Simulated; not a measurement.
# V_O in ZnO (P6_3mc), charge 0, part 2 of 2

Wanted: the geometry of V_O at charge 0 in ZnO (P6_3mc), and the states that it brings. We take a cell of 72 host atoms with 1 O taken out.

Plane-wave PAW DFT, r2SCAN; relaxation and single points of a defect supercell.

So far: The structure; Relaxation, r2SCAN.

**3. Single point on the relaxed structure**

Level of this step: plane-wave PAW DFT, r2SCAN; single point of a neutral defect supercell on the structure relaxed with r2SCAN; PAW set soft_1.

Defect states can disperse in a cell of this size, so the energy is taken again at a 2×2×2 shifted mesh, on the relaxed structure. This run also reports how far each state near the gap is spread.

The sampling is now a 2×2×2 shifted mesh.

Input file q0.point/input.yaml:

```yaml
crystal:
  checkpoint: "../q0.relax.run"
  host: checkpoint
basis:
  ecutwfc: 500
  xc_grid: 2
hamiltonian:
  xc: r2scan
  pseudopotentials: { kind: paw, paw: { folder: soft_1 } }
kpoints:
  mp_grid: { grid: [2, 2, 2], shift: [0.5, 0.5, 0.5] }
scf:
  occupations: { method: fermi_dirac, width: 0.01 }
  max_iter: 60
output:
  forces: true
  eigenvalues: true
  charged_corrections:
    epsilon: [5.3, 5.3, 5.34]
    static_epsilon: [10.07, 10.07, 10.93]
    defect_position: [0.555556, 0.444444, 0.439946]
  eigenstates: { localisation: true }
  populations: true
  band_densities: [{ bands: [v1, v1] }, { bands: [c1, c1] }]
  write_density: true
  write_potential: true
  volumetric_format: npy
checkpoint:
  read: "../q0.relax.run"
  write: "../q0.point.run"
  compress: false
  write_wavefunctions: false
  write_every: 100000
```

Launch:

```
> dft run input.yaml --threads 4 --pin off --max-ram 15073MiB --backend cpu --events-out ev --progress --plain --runs-dir out
```

Numbers of over 12 decimals in the logs are rounded to 6 here.

The program printed:

```text
[...]
crystal.checkpoint: the structure is that of <dir>, a `relax` run, at its step 5: its result, under r2scan at a charge of 0 e; 71 atoms read, 0 with a starting moment; crystal.structure_sha256 for this input is
[...]
Crystal: 71 atoms, lattice volume = 850.248 Å³
Basis set: ecut = 500 eV, 21561 PW (Γ), exchange–correlation on 144×144×160 points (8 copies of the dense FFT grid, shifted against one another)
Bands: 392, of which v1, the nominal top of the filled ones, is band 321 counted from 1 (320 counted from 0)
Symmetry: 1 space group operations
[...]
k-points: 4 of 8 (time reversal used)
[...]
Stability of the state it starts from, as read at its close in the unpolarized treatment: not read negative (Ritz values of 1 − χ₀K, real part plus size of imaginary part, from 0.98 to 1.3, by its mixing steps under no symmetry)
[...]
SCF iter   8: F=-139647.467637 eV  HF=-139647.467637 eV  |F-HF|=5.30e-9  |Δ(HF+E_count)|=   3.63e-8  Δρ=1.54e-6  dr2=2.36e-8  dr2_τ=1.20e-9  ethr=1.56e-11  ⟨swp⟩=11.0  Hψ=10145  notcnv=0
SCF 1 converged in 8 iterations: F = -139647.467637 eV  dr2 = 2.36e-8
[...]
SCF converged after 8 iterations
Free energy (F): -139647.467637 eV
[...]
Internal energy: -139647.467637 eV  (E = F + TS)
E sigma→0 (E₀):  -139647.467637 eV
Fermi energy:    7.989465 eV
[...]
--- Forces (eV/Å), atoms counted from 1 ---
  atom   1  Zn    -0.01143875     0.00079175    -0.02584792
  atom   2  Zn     0.00968530    -0.00391000     0.00134313
  [... 25 atoms left out ...]
  atom  28  O     -0.00636167    -0.00005590     0.01506425
  [... 1 atom left out ...]
  atom  30  Zn     0.00252479    -0.05381114     0.01663762
  [... 1 atom left out ...]
  atom  32  O      0.00581815     0.00081718    -0.02941508
  atom  33  Zn    -0.00267548     0.00123700    -0.05442841
  [... 1 atom left out ...]
  atom  35  O      0.01340008    -0.01811566     0.02687290
  [... 1 atom left out ...]
  atom  37  Zn    -0.04135450     0.03190180     0.03313764
  [... 1 atom left out ...]
  atom  39  O      0.02337659    -0.00817098    -0.03450121
  [... 19 atoms left out ...]
  atom  59  O     -0.00791267     0.00764151     0.00843624
  [... 1 atom left out ...]
  atom  61  Zn     0.04698672     0.02749546     0.01669213
  [... 1 atom left out ...]
  atom  63  O      0.00081683    -0.00741977    -0.03621961
  [... 8 atoms left out ...]
  max |Σ_I F_I| component: 1.74e-2 eV/Å
--- Band table (eV) ---
[...]
[... further k-points left out ...]
--- Löwdin populations: 71 sites ---
  site symbol       q [e]
     0     Zn     10.5224
     1     Zn     10.5207
  [... 25 atoms left out ...]
    27      O      7.3186
  [... 1 atom left out ...]
    29     Zn     10.7615
  [... 1 atom left out ...]
    31      O      7.3185
    32     Zn     10.7789
  [... 1 atom left out ...]
    34      O      7.3187
  [... 1 atom left out ...]
    36     Zn     10.7616
  [... 1 atom left out ...]
    38      O      7.3185
  [... 19 atoms left out ...]
    58      O      7.3187
  [... 1 atom left out ...]
    60     Zn     10.7612
  [... 1 atom left out ...]
    62      O      7.3185
  [... 8 atoms left out ...]
  spilling = 0.009649 (of n_electrons = 642.000000)
--- Band densities, each state counted as filled ---
  window                                       electrons  max residual (eV)  cut levels
  bands: [v1, v1]                               2.000000             1.2e-9           0
  bands: [c1, c1]                               2.000000             1.1e-4           0
```

The job ended after 2.7 min (4 threads of Arm Neoverse V2, shared host; peak memory 7.3 GiB).

Reading the cycles: dr2 is the Hartree energy of the density residual (eV), the measure of convergence; HF is the Harris–Foulkes estimate of the energy, which meets the free energy F at convergence.

Under r2SCAN at a 2×2×2 shifted mesh the largest force component on this structure is 0.05 eV/Å.

States next to the filling edge at the first k-point, on the run's own zero (eigenstates.tsv). The participation number counts the atoms that a state is spread over, of 71; bands count from 0.

| spin | band | energy (eV) | occupation | participation | largest share on | share |
| --- | --- | --- | --- | --- | --- | --- |
| both | 315 | 6.356 | 2.00 | 54.5 | O46 | 0.04 |
| both | 316 | 6.378 | 2.00 | 52.1 | O16 | 0.03 |
| both | 317 | 6.401 | 2.00 | 50.3 | O38 | 0.04 |
| both | 318 | 6.510 | 2.00 | 56.0 | O50 | 0.03 |
| both | 319 | 6.588 | 2.00 | 55.0 | O23 | 0.03 |
| both | 320 | 6.942 | 2.00 | 18.2 | Zn33 | 0.10 |
| both | 321 | 9.426 | 0.00 | 64.4 | Zn61 | 0.04 |
| both | 322 | 10.058 | 0.00 | 46.3 | Zn37 | 0.07 |
| both | 323 | 10.113 | 0.00 | 43.5 | Zn30 | 0.06 |
| both | 324 | 10.751 | 0.00 | 51.5 | Zn61 | 0.04 |
| both | 325 | 10.910 | 0.00 | 37.5 | Zn33 | 0.08 |

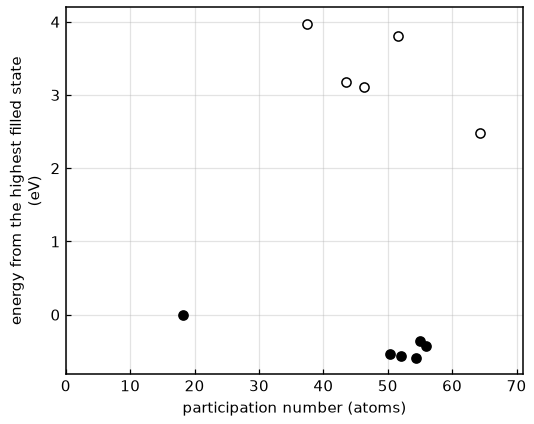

States next to the filling edge at the first k-point: energy against spread. Filled marks are occupied, open marks empty.

Under r2SCAN at the first k-point of a 2×2×2 shifted mesh, the highest filled state is spread over 18 of 71 atoms, and the lowest empty one, 2.48 eV above it, is spread over 64 of 71 atoms.

Valence electrons by atom (Löwdin), nearest atoms first, with the excess over far atoms of the same element, which can also hold differences between inequivalent host sites (the log counts sites from 0):

| atom | distance from the centre (Å) | electrons | excess |
| --- | --- | --- | --- |
| Zn33 | 1.71 | 10.779 | 0.259 |
| Zn61 | 1.76 | 10.761 | 0.241 |
| Zn30 | 1.76 | 10.762 | 0.241 |
| Zn37 | 1.77 | 10.762 | 0.241 |
| O59 | 3.13 | 7.319 | 0.003 |
| O28 | 3.13 | 7.319 | 0.003 |
| O35 | 3.13 | 7.319 | 0.004 |
| O32 | 3.14 | 7.319 | 0.003 |

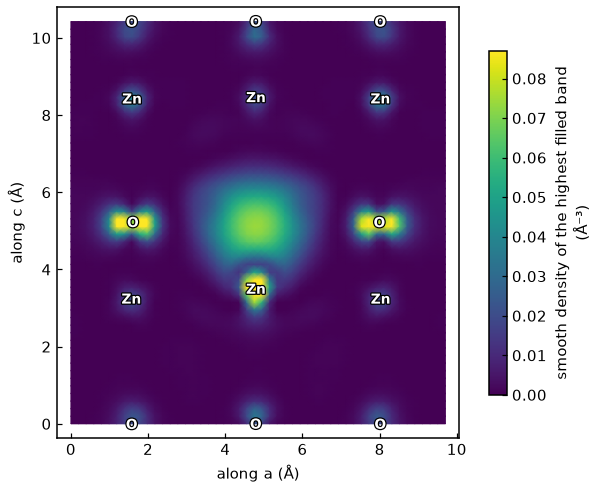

Smooth density of the highest filled band in the ac plane at fractional y = 0.444, through the centre, with atoms of Zn and O within 0.45 Å of it.

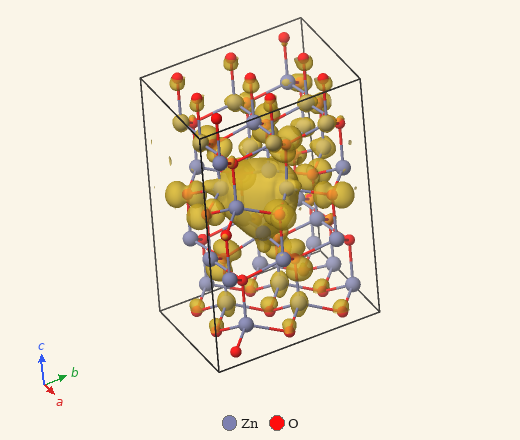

Surface of smooth density of the highest filled band = 0.0096 Å⁻³, which holds about 70 % of the integral of its size.

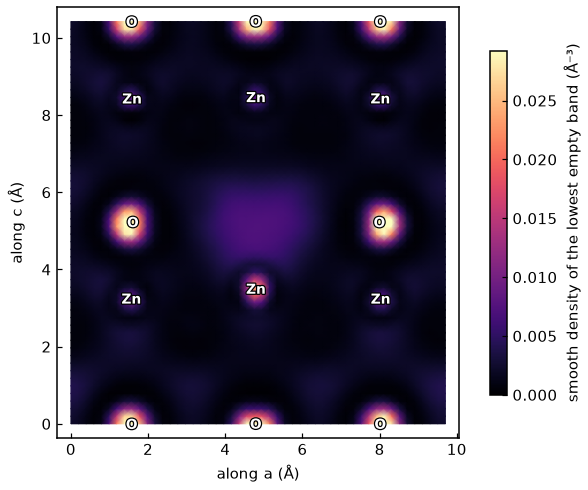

Smooth density of the lowest empty band in the ac plane at fractional y = 0.444, through the centre, with atoms of Zn and O within 0.45 Å of it.

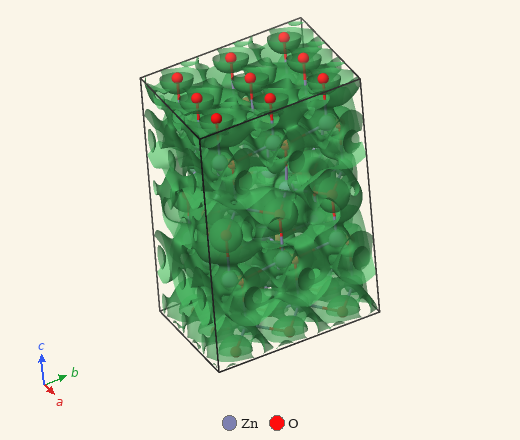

Surface of smooth density of the lowest empty band = 0.002 Å⁻³, which holds about 70 % of the integral of its size.

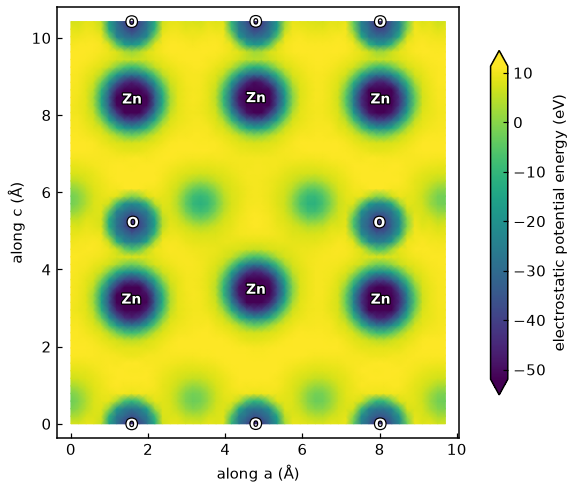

Electrostatic potential energy in the ac plane at fractional y = 0.444, through the centre, with atoms of Zn and O within 0.45 Å of it. With pseudopotentials it is smooth inside the atoms' cores, unlike the true potential.

From the caveats of place-levels on the r2SCAN run of this state at a 2×2×2 shifted mesh, each cut to its opening words:

- charge 0: its displacements don't fall off away from the defect: farther atoms stand 0.015 Å off the host's places

**4. What came out**

```
charge                                                                 : 0
total moment                                                           : none, the run has no spin polarisation
energy gained in the first finished relaxation of this state as set up : 1.38 eV, from the randomly displaced start
largest displacement from the ideal sites                              : 0.26 Å
atoms nearest to the centre                                            : Zn 1.71, Zn 1.76, Zn 1.76, Zn 1.77, O 3.13, O 3.13, O 3.13, O 3.14, O 3.15, O 3.15 Å
highest filled state at the first k-point                              : spread over 18 of 71 atoms
lowest empty state at the first k-point                                : 2.48 eV above it, spread over 64 of 71 atoms
```

**Reading.** At charge 0 the cell relaxes by 1.38 eV from its start (a figure that depends in part on that start) in its first finished relaxation; after the last one (r2SCAN) atoms stand up to 0.26 Å from the ideal sites; at the first k-point the highest filled state is spread over 18 of 71 atoms and the lowest empty one lies 2.48 eV above it. place-levels (r2SCAN) holds charge 0 at 0 μB, and puts (+1/0) at 0.45 eV (no change of the lowest state) and (0/−1) at 1.27 eV (with band filling) above the valence top, with a gap of 1.23 eV. The energy fell by 1.377 eV from the randomly displaced start; against the sites as typed, Zn33 ends farthest off, by 0.26 Å, once the mean shift is taken out. Limits: r2SCAN makes the gap too small and tends to spread out bound carriers.

[Logs are printed without paths, hosts, clocks, repeated set-up lines and the standing remarks that a program may print on its own settings, such as how far it seeks lower states.]

[Hosts, paths, dates, database ids (printed as entryN), source tags and the programs' standing remarks are cut or masked in the printed files.]

[A defect's name tells the site on which it was built; relaxed atoms can leave that site.]

[For some hosts the program warned that the k-mesh of the response run may be too coarse for force constants and the static dielectric constant; such warnings are not shown here.]
